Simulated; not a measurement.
# ZrC (singlet): trial inputs and their diagnosis at distance Zr1–C2 = 1.514 Å

2 inputs are run for ZrC (singlet) as typed; the log has to tell whether the result can be used and what must change.

Method: the settings change from run to run; program: unnamed code, Gaussian basis.

## 1. The system

The geometry derives from a PBE0/def2-TZVP stationary point (not a proven minimum). One bond is set to the value named and the two fragments are kept rigid. No spin-orbit coupling is included. Elements past krypton take def2 core potentials. Outer-core shells of the metal stay frozen.

2 atoms, charge 0, spin multiplicity 1.

Atoms are counted from 1 here; the program's logs count them from 0.

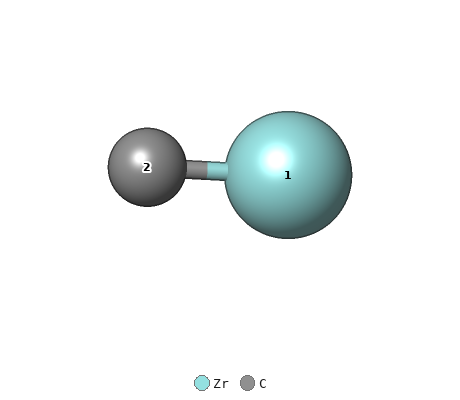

The geometry (zirconium light teal, carbon grey); atoms are numbered from 1 in the order of the file.

## 2. Attempt 1

in.yaml

```yaml
crystal:
  periodic: [false, false, false]
  atoms:
    - {symbol: Zr, position_ang: [0.000000, 0.000000, 0.000000]}
    - {symbol: C, position_ang: [0.000000, 0.000000, 1.514000]}
basis:
  gaussian: {orbitals: def2-mTZVP}
magnetization: {spin_polarized: false}
hamiltonian: {pseudopotentials: {relativity: scalar}}
correlation: {method: mrci, electrons: outside_noble_gas}
accuracy: high
```

On the command line:

```console
> dft run in.yaml --threads 1 --pin off --events-out ev --progress --plain --max-ram 2393MiB
```

Standard output:

```text
Error: YAML parse error: error: line 10 column 23: unknown variant `mrci`, expected one of mp2, rpa, ccsd, ccsd_t, bccd, bccd_t, ccsdt, ccsdt_q, ccsdt_q_b, ccsdtq, fci, sc_nevpt2, fic_nevpt4_sd, fic_mrcisd_q, fic_mrcisd_q_relaxed
  --> <input>:10:23
   |
 8 | magnetization: {spin_polarized: false}
 9 | hamiltonian: {pseudopotentials: {relativity: scalar}}
10 | correlation: {method: mrci, electrons: outside_noble_gas}
   |                       ^ unknown variant `mrci`, expected one of mp2, rpa, ccsd, ccsd_t, bccd, bccd_t, ccsdt, ccsdt_q, ccsdt_q_b, ccsdtq, fci, sc_nevpt2, fic_nevpt4_sd, fic_mrcisd_q, fic_mrcisd_q_relaxed
11 | accuracy: high
   |
```

Wall time 0.03 s (1 thread of AMD EPYC 7R43, shared host).

Diagnosis: The run was refused. The method's name isn't one that the program knows. To mend it, name one from the list in the message.

## 3. Attempt 2

in.yaml

```yaml
crystal:
  periodic: [false, false, false]
  atoms:
    - {symbol: Zr, position_ang: [0.000000, 0.000000, 0.000000]}
    - {symbol: C, position_ang: [0.000000, 0.000000, 1.514000]}
basis:
  gaussian: {orbitals: def2-TZVP}
magnetization: {spin_polarized: false}
correlation: {method: mp2, frozen_orbitals: {Zr: 20}}
```

The command is unchanged.

Standard output:

```text
Functional definition: HF
  name "HF"
  cite "Fock, Z. Phys. 61, 126 (1930) doi:10.1007/BF01340294"
  parent pbe
  exchange = exact_x
  correlation = 0
Error: "frozen_orbitals" has no count for C
```

Wall time 0.09 s (1 thread of AMD EPYC 7R43, shared host).

**Diagnosis.** The run was refused. The frozen-orbital counts are incomplete or too large. Fix: leave frozen_orbitals out, or give each element a count that its core has.

## 4. How the runs ended

| attempt | level | ended | cause | time |
| --- | --- | --- | --- | --- |
| 1 | 'mrci'/def2-mTZVP | refused | the method's name isn't one that the program knows | 0.03 s |
| 2 | MP2 on RHF/def2-TZVP | refused | the frozen-orbital counts are incomplete or too large | 0.09 s |

2 refused.
